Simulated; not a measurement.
# HBr: biaxial against axial strain

This session takes HBr and sets out to strain the cell in the xy plane and along z independently.

Method: DFT PBEsol, scalar-relativistic, plane waves, PAW.

4 further runs of the same task are left out: 2 that didn't finish, 2 set aside as unsound or not needed.

## (1) The structure to begin with

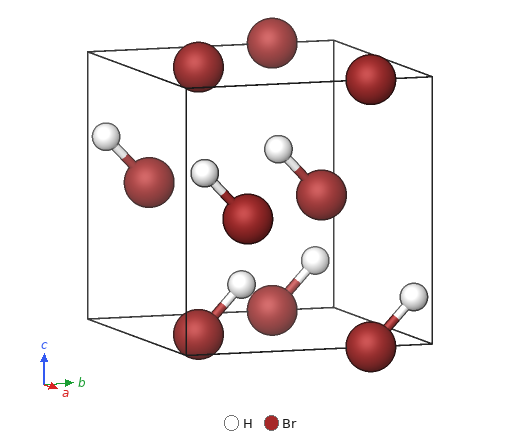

Start, viewed slightly off an axis; hydrogen white, bromine red. Atoms on the faces are drawn again on the opposite ones. The cell drawn here is the conventional one.

As a file:

```xyz
4
Lattice="3.0600 -2.7200 0.0000 3.0600 2.7200 0.0000 0.0000 0.0000 5.6140" Properties=species:S:1:pos:R:3 pbc="T T T"
H     3.0600   -2.3120    4.6091
H     3.0600    2.3120    1.8021
Br    3.0600   -1.3600    0.0000
Br    3.0600    1.3600    2.8070
```

The structure comes from the Crystallography Open Database.

## (2) Probe: one point at the start

File input.yaml:

```yaml
crystal:
  lattice:
    - [3.06, -2.72, 0.0]
    - [3.06, 2.72, 0.0]
    - [0.0, 0.0, 5.614]
  atoms:
    - { symbol: H, position: [0.925, 0.075, 0.821] }
    - { symbol: H, position: [0.075, 0.925, 0.321] }
    - { symbol: Br, position: [0.75, 0.25, 0.0] }
    - { symbol: Br, position: [0.25, 0.75, 0.5] }
basis:
  ecutwfc: 420
kpoints:
  mp_grid: { grid: [4, 4, 4] }
hamiltonian:
  xc: pbesol
scf:
  occupations: { method: gaussian, width: 0.1 }
output:
  forces: true
  stress: true
  eigenvalues: true
```

Run with:

```sh
dft run input.yaml --threads 1 --pin off --max-ram 1228MiB --backend cpu --events-out ev --progress --plain --runs-dir out
```

Log, shortened:

```text
[...]
SCF converged after 6 iterations
Free energy (F): -5505.046943 eV
[...]
E sigma→0 (E₀):  -5505.046943 eV
Fermi energy:    1.681045 eV
[...]
--- Forces (eV/Å), atoms counted from 1 ---
  atom   1  H      0.00000000    -1.24432127    -1.29677905
  atom   2  H      0.00000000     1.24432127    -1.29677905
  atom   3  Br     0.00000000     1.18084177     1.29676777
  atom   4  Br     0.00000000    -1.18084177     1.29676777
[...]
--- Stress (GPa, compression-positive) ---
        0.243103       0.000000       0.000000
        0.000000       3.749782       0.000000
        0.000000       0.000000       4.075774
  P = ⅓ Tr σ = 2.6896 GPa (26.896 kbar)
--- Band table (eV; the first three rows and the last of 21) ---
  k-point 0: bands = ["-14.9590", "-14.4101", "-5.5128", "-4.7211", "-1.2909", "-1.1508", "-1.0878", "-0.6297", "3.9917", "5.6187", "6.2239", "7.4086"]
[...]
```

Run time: 2.5 s. Hardware: 1 thread of an x86-64 CPU, shared host; peak memory 0.37 GiB.

No relaxation comes first: the listed cell is the starting point.

## (3) The undisturbed cell

Changes to input.yaml since step 2:

```diff
@@ -13,3 +13,3 @@
 kpoints:
-  mp_grid: { grid: [4, 4, 4] }
+  mp_grid: { grid: [6, 6, 4] }
 hamiltonian:
@@ -17,3 +17,3 @@
 scf:
-  occupations: { method: gaussian, width: 0.1 }
+  occupations: { method: gaussian, width: 0.05 }
 output:
```

Run with:

```sh
dft run input.yaml --threads 1 --pin off --max-ram 1228MiB --backend cpu --events-out ev --progress --plain --runs-dir out
```

Log:

```text
Warning: RAYON_NUM_THREADS=1 ignored (pool sized by the plan → 1); use --threads N
Engine: dft, x86_64-unknown-linux-gnu
Pseudopotentials: kind: paw
Pseudopotential: H, paw, valence charge 1, recommended cutoff 420 eV (normal), H.paw
Pseudopotential: Br, paw, valence charge 7, recommended cutoff 420 eV (normal), Br.paw
Functional definition: PBEsol
  exchange = pbesol_x
  correlation = pbesol_c
Crystal: 4 atoms, lattice volume = 93.453 Å³
Basis set: ecut = 420 eV, 1825 PW (Γ), exchange–correlation on 60×60×80 points (8 copies of the dense FFT grid, shifted against one another)
Bands: 12, of which v1, the nominal top of the filled ones, is band 8 counted from 1 (7 counted from 0)
Symmetry: 4 space group operations
Space group: Cmc21 (ITA 36), of the structure as read, at distance tolerance 4.5e-5 Å
k-points: 39 of 144 (time reversal used)
Non-local potential: H, projectors of the file, l = 0: 2, l = 1: 1
Non-local potential: Br, projectors of the file, l = 0: 2, l = 1: 2, l = 2: 2
PAW form: soft (Blöchl's): semilocal exchange-correlation on the pseudo side does not see the compensation charge
PAW frozen core: Br, regenerated for the run's functional, and the local potential with it (the file was generated under x = pbe(κ = 0.804, μ = 0.2195149727645171), c = pbe(β = 0.06672455060314922))
PAW one-centre angular grid: H, 110 points (default); XC on 64 Gauss nodes
PAW one-centre angular grid: Br, 110 points (default); XC on 64 Gauss nodes
Initial density: superposition of atomic densities (neutral atoms: chi_scale 0, normalization atom), corrected by the library's trained network
Initial wavefunctions: pseudopotential atomic-orbital guess
Functional: x = pbesol(κ = 0.804, μ = 0.12345679012345678), c = pbesol(β = 0.046)
SCF iter   1: F=—  HF=-5505.048340 eV  |F-HF|=—  |Δ(HF+E_count)|=         —  Δρ=3.19e-3  dr2=6.32e-3  ethr=1.77e-3  ⟨swp⟩=6.3  Hψ=3346  notcnv=0
preconditioner: auto → none  [insulator: Δε(μ)=4.640 eV  Ē_g=12.345 eV  σ=0.050 eV  W_gap=1.00  n_scr=14 (ndim 8)  ℏωp=15.4 eV  f_vac=0.034  D(μ)=0.00/eV (n_scr^D=0)  ε∞_Penn≈2.5]
SCF iter   2: F=—  HF=-5505.047801 eV  |F-HF|=—  |Δ(HF+E_count)|=   5.39e-4  Δρ=1.20e-3  dr2=8.18e-4  ethr=3.95e-5  ⟨swp⟩=2.3  Hψ=1112  notcnv=0
SCF iter   3: F=—  HF=-5505.047932 eV  |F-HF|=—  |Δ(HF+E_count)|=   1.31e-4  Δρ=4.07e-4  dr2=8.58e-5  ethr=5.11e-6  ⟨swp⟩=2.7  Hψ=757  notcnv=0
SCF iter   4: F=—  HF=-5505.047950 eV  |F-HF|=—  |Δ(HF+E_count)|=   1.85e-5  Δρ=7.24e-5  dr2=2.61e-6  ethr=5.37e-7  ⟨swp⟩=2.8  Hψ=734  notcnv=0
iter 5 did not close the SCF: its close was put off for the readings that it lacked (scf_convergence_deferred on its scf_iter line)
SCF iter   5: F=-5505.047954 eV  HF=-5505.047954 eV  |F-HF|=5.02e-8  |Δ(HF+E_count)|=   3.35e-6  Δρ=1.10e-5  dr2=7.72e-8  ethr=1.63e-8  ⟨swp⟩=2.3  Hψ=775  notcnv=0
SCF iter   6: F=-5505.047954 eV  HF=-5505.047954 eV  |F-HF|=3.95e-9  |Δ(HF+E_count)|=   7.28e-8  Δρ=2.55e-6  dr2=3.90e-9  ethr=4.83e-10  ⟨swp⟩=4.8  Hψ=2690  notcnv=0
SCF 1 converged in 6 iterations: F = -5505.047954 eV  dr2 = 3.90e-9
SCF converged after 6 iterations
Free energy (F): -5505.047954 eV
Harris-Foulkes:  -5505.047954 eV  (|F-HF|=3.95e-9)
Internal energy: -5505.047954 eV  (E = F + TS)
E sigma→0 (E₀):  -5505.047954 eV
Fermi energy:    1.680467 eV
--- Per-component energies (eV) ---
  E_band       = -90.997510
  E_kinetic    = 292.001530
  E_local      = -570.220110  (includes V_loc(G=0)·N_el)
  E_nonlocal   = 145.349935
  E_hartree    = 147.519664
  E_xc         = -539.186831
  E_vxc        = -228.463137  (∫ρ·V_xc dr)
  E_paw        = -4406.899984  (= ΣΔE_a)
  E_vpaw       = -24.703377  (= ΣTr[D̂ρ^β])
  E_aug_tail   = -0.002243  (compensation charges beyond the density's cutoff)
  E_ewald      = -573.794454
  E_core_change = 0.184541  (= ΣΔE_core)
  E_smearing   = -0.000000  (= −TS)
  E_closure    = -0.000000  (closes the sum)
  Σ components = -5505.047954   (vs F -5505.047954, Δ=0.00e0)
--- Forces (eV/Å), atoms counted from 1 ---
  atom   1  H      0.00000000    -1.24451330    -1.29723301
  atom   2  H      0.00000000     1.24451330    -1.29723301
  atom   3  Br     0.00000000     1.18121889     1.29722121
  atom   4  Br     0.00000000    -1.18121889     1.29722121
  max |Σ_I F_I| component: 2.36e-5 eV/Å
--- Stress (GPa, compression-positive) ---
        0.224602       0.000000       0.000000
        0.000000       3.736725       0.000000
        0.000000       0.000000       4.079489
  P = ⅓ Tr σ = 2.6803 GPa (26.803 kbar)
--- Band table (eV; the first three rows and the last of 39) ---
  k-point 0: bands = ["-14.9597", "-14.4108", "-5.5132", "-4.7216", "-1.2915", "-1.1514", "-1.0884", "-0.6303", "3.9912", "5.6183", "6.2235", "7.4081"]
  k-point 1: bands = ["-14.8850", "-14.4975", "-5.3624", "-4.7884", "-1.4126", "-1.3255", "-1.0783", "-0.7099", "4.7487", "6.0215", "6.5614", "7.6816"]
  k-point 2: bands = ["-14.6971", "-14.6971", "-5.0332", "-5.0332", "-1.5325", "-1.5325", "-0.8973", "-0.8973", "6.2035", "6.2035", "7.2117", "7.2117"]
  k-point 38: bands = ["-14.5281", "-14.5281", "-5.1748", "-5.1748", "-1.9900", "-1.9900", "-1.7946", "-1.7946", "5.9751", "5.9751", "7.8013", "7.8013"]
```

Run time: 3.9 s. Hardware: 1 thread of an x86-64 CPU, shared host; peak memory 0.4 GiB.

Reference values: F = -5505.0480 eV; pressure 2.68 GPa; largest force 1.798 eV/Å; gap on the mesh 4.62 eV.

## (4) Setting up biaxial against axial strain

The cell is strained by p along both x and y and by q along z, with fractional coordinates fixed.

## (5) At p = -0.050, q = -0.050

Changes to input.yaml since step 3:

```diff
@@ -2,5 +2,5 @@
   lattice:
-    - [3.06, -2.72, 0.0]
-    - [3.06, 2.72, 0.0]
-    - [0.0, 0.0, 5.614]
+    - [2.907, -2.584, 0.0]
+    - [2.907, 2.584, 0.0]
+    - [0.0, 0.0, 5.3333]
   atoms:
```

Run with:

```sh
dft run input.yaml --threads 1 --pin off --max-ram 1228MiB --backend cpu --events-out ev --progress --plain --runs-dir out
```

Log, shortened:

```text
Warning: RAYON_NUM_THREADS=1 ignored (pool sized by the plan → 1); use --threads N
[...]
[... 4 set-up lines as earlier in the session ...]
[...]
Crystal: 4 atoms, lattice volume = 80.124 Å³
[...]
  atom   3  Br     0.00000000     3.05047693     3.08285333
  atom   4  Br     0.00000000    -3.05047693     3.08285333
[...]
--- Stress (GPa, compression-positive) ---
        1.108973       0.000000       0.000000
        0.000000      11.927725       0.000000
        0.000000       0.000000      13.027762
  P = ⅓ Tr σ = 8.6882 GPa (86.882 kbar)
--- Band table (eV; the first three rows and the last of 39) ---
  k-point 0: bands = ["-14.3736", "-13.5480", "-4.8774", "-3.8220", "-0.1722", "-0.0910", "0.0683", "0.6254", "5.5292", "6.7517", "7.4443", "8.3551"]
[...]
```

It took 3.2 s on 1 thread of an x86-64 CPU, shared host; peak memory 0.39 GiB.

## (6) At p = -0.050, q = 0.000

Changes to input.yaml since step 5:

```diff
@@ -4,3 +4,3 @@
     - [2.907, 2.584, 0.0]
-    - [0.0, 0.0, 5.3333]
+    - [0.0, 0.0, 5.614]
   atoms:
```

Run with:

```sh
dft run input.yaml --threads 1 --pin off --max-ram 1228MiB --backend cpu --events-out ev --progress --plain --runs-dir out
```

Log, shortened:

```text
Warning: RAYON_NUM_THREADS=1 ignored (pool sized by the plan → 1); use --threads N
[...]
[... 4 set-up lines as earlier in the session ...]
[...]
Crystal: 4 atoms, lattice volume = 84.341 Å³
[...]
  atom   3  Br     0.00000000     1.93704145     2.10107081
  atom   4  Br     0.00000000    -1.93704145     2.10107081
[...]
--- Stress (GPa, compression-positive) ---
        0.885533       0.000000      -0.000000
        0.000000       7.206857       0.000000
       -0.000000       0.000000       8.174291
  P = ⅓ Tr σ = 5.4222 GPa (54.222 kbar)
--- Band table (eV; the first three rows and the last of 39) ---
  k-point 0: bands = ["-14.5128", "-13.8401", "-5.1390", "-3.9992", "-0.5251", "-0.3469", "-0.3171", "0.2354", "4.9068", "6.4230", "7.0623", "8.2016"]
[...]
```

It took 2.4 s on 1 thread of an x86-64 CPU, shared host; peak memory 0.39 GiB.

## (7) Point p = -0.050, q = 0.050

Changes to input.yaml since step 6:

```diff
@@ -4,3 +4,3 @@
     - [2.907, 2.584, 0.0]
-    - [0.0, 0.0, 5.614]
+    - [0.0, 0.0, 5.8947]
   atoms:
```

Run with:

```sh
dft run input.yaml --threads 1 --pin off --max-ram 1228MiB --backend cpu --events-out ev --progress --plain --runs-dir out
```

Log, shortened:

```text
Warning: RAYON_NUM_THREADS=1 ignored (pool sized by the plan → 1); use --threads N
[...]
[... 4 set-up lines as earlier in the session ...]
[...]
Crystal: 4 atoms, lattice volume = 88.558 Å³
[...]
  atom   3  Br     0.00000000     1.03279820     1.21648228
  atom   4  Br     0.00000000    -1.03279820     1.21648228
[...]
--- Stress (GPa, compression-positive) ---
        0.750140       0.000000       0.000000
        0.000000       3.745691       0.000000
        0.000000       0.000000       3.980062
  P = ⅓ Tr σ = 2.8253 GPa (28.253 kbar)
--- Band table (eV; the first three rows and the last of 39) ---
  k-point 0: bands = ["-14.6401", "-14.0945", "-5.3472", "-4.1689", "-0.8291", "-0.6559", "-0.5808", "-0.1098", "4.3251", "6.1007", "6.7284", "8.0649"]
[...]
```

Run time: 3.3 s. Hardware: 1 thread of an x86-64 CPU, shared host; peak memory 0.39 GiB.

## (8) Changing settings: chi_scale 0.0

Changes to input.yaml since step 7:

```diff
@@ -18,5 +18,6 @@
   occupations: { method: gaussian, width: 0.05 }
+  initial_density: { chi_scale: 0.0 }
 output:
   forces: true
+  eigenvalues: true
   stress: true
-  eigenvalues: true
```

Run with:

```sh
dft run input.yaml --threads 1 --pin off --max-ram 1228MiB --backend cpu --events-out ev --progress --plain --runs-dir out
```

Log, shortened:

```text
Warning: RAYON_NUM_THREADS=1 ignored (pool sized by the plan → 1); use --threads N
[...]
[... 4 set-up lines as earlier in the session ...]
[...]
Crystal: 4 atoms, lattice volume = 88.558 Å³
[...]
  atom   3  Br     0.00000000     1.03281752     1.21650636
  atom   4  Br     0.00000000    -1.03281752     1.21650636
[...]
--- Stress (GPa, compression-positive) ---
        0.750173       0.000000       0.000000
        0.000000       3.745792       0.000000
        0.000000       0.000000       3.980191
  P = ⅓ Tr σ = 2.8254 GPa (28.254 kbar)
--- Band table (eV; the first three rows and the last of 39) ---
  k-point 0: bands = ["-14.6402", "-14.0945", "-5.3473", "-4.1689", "-0.8291", "-0.6559", "-0.5809", "-0.1099", "4.3250", "6.1006", "6.7283", "8.0648"]
[...]
```

Wall time 2.1 s (1 thread of an x86-64 CPU, shared host); peak memory 0.38 GiB.

| run | ending | energy change | pressure (GPa) | gap (eV) | force (eV/Å) | cycles | time |
| --- | --- | --- | --- | --- | --- | --- | --- |
| step 7 | converged | 0 | 2.8 | 4.43 | 1.63 | 6 | 3.3 s |
| variant | converged | 0.0 meV/atom | 2.8 | 4.43 | 1.63 | 7 | 2.1 s |

The changed start doesn't alter the result here (within 0.5 meV/atom). Cost: 7 SCF cycles against 6, 2.1 s against 3.3 s.

## (9) p = 0.000, q = -0.050

Changes to input.yaml since step 7:

```diff
@@ -2,5 +2,5 @@
   lattice:
-    - [2.907, -2.584, 0.0]
-    - [2.907, 2.584, 0.0]
-    - [0.0, 0.0, 5.8947]
+    - [3.06, -2.72, 0.0]
+    - [3.06, 2.72, 0.0]
+    - [0.0, 0.0, 5.3333]
   atoms:
@@ -22 +22,5 @@
   eigenvalues: true
+  write_density: true
+  write_potential: true
+  elf: true
+  volumetric_format: npy
```

Run with:

```sh
dft run input.yaml --threads 1 --pin off --max-ram 1228MiB --backend cpu --events-out ev --progress --plain --runs-dir out
```

Log, shortened:

```text
[...]
SCF converged after 6 iterations
Free energy (F): -5504.878819 eV
[...]
E sigma→0 (E₀):  -5504.878819 eV
Fermi energy:    2.125608 eV
[...]
--- Forces (eV/Å), atoms counted from 1 ---
  atom   1  H      0.00000000    -2.10725433    -2.10887424
  atom   2  H      0.00000000     2.10725433    -2.10887424
  atom   3  Br     0.00000000     2.11780357     2.10886379
  atom   4  Br     0.00000000    -2.11780357     2.10886379
[...]
--- Stress (GPa, compression-positive) ---
        0.363964       0.000000       0.000000
        0.000000       7.351651       0.000000
        0.000000       0.000000       7.594845
  P = ⅓ Tr σ = 5.1035 GPa (51.035 kbar)
--- Band table (eV; the first three rows and the last of 39) ---
  k-point 0: bands = ["-14.8271", "-14.1544", "-5.2706", "-4.5767", "-0.9728", "-0.9166", "-0.7476", "-0.2810", "4.5323", "6.0162", "6.5359", "7.5454"]
[...]
```

Wall time 4.7 s (1 thread of an x86-64 CPU, shared host); peak memory 0.39 GiB.

The maps below are laid out on this run's own conventional cell (a, b, c = 6.120, 5.440, 5.333 Å).

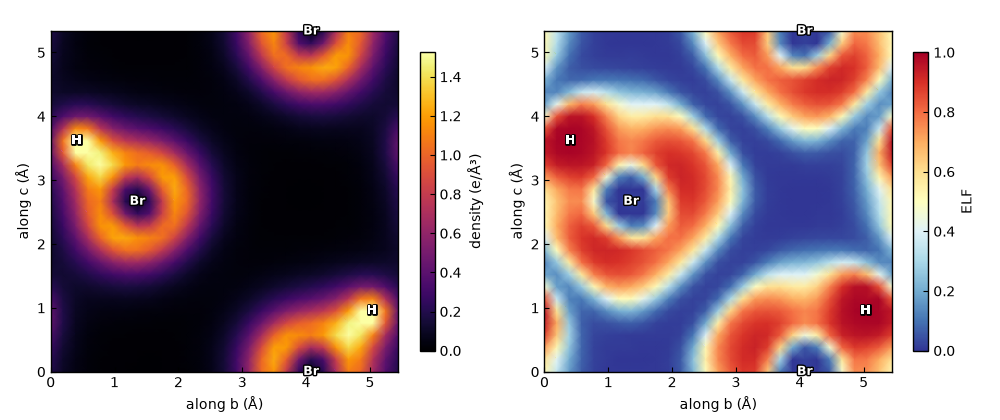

Density (left) and ELF (right) in a lattice plane of the grid's cell (edges 5.44 and 5.33 Å, at 0.000 of the third edge), which holds H and Br. Only atoms in the plane are labelled; the density scale stops at 1.53 e/Å³. Both are smooth fields of the valence electrons: close to the nuclei they are not physical.

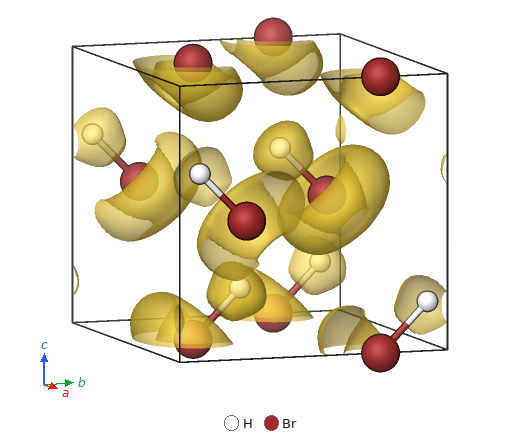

Surface of ELF = 0.85, drawn in one cell.

Maxima of ELF outside the ion cores: 1.00 at H; 0.93 beside Br, off the lines to its neighbours, 0.8 Å from Br; 0.92 on the Br–H line, 0.9 Å from Br.

(Continued in part 2 of 3.)
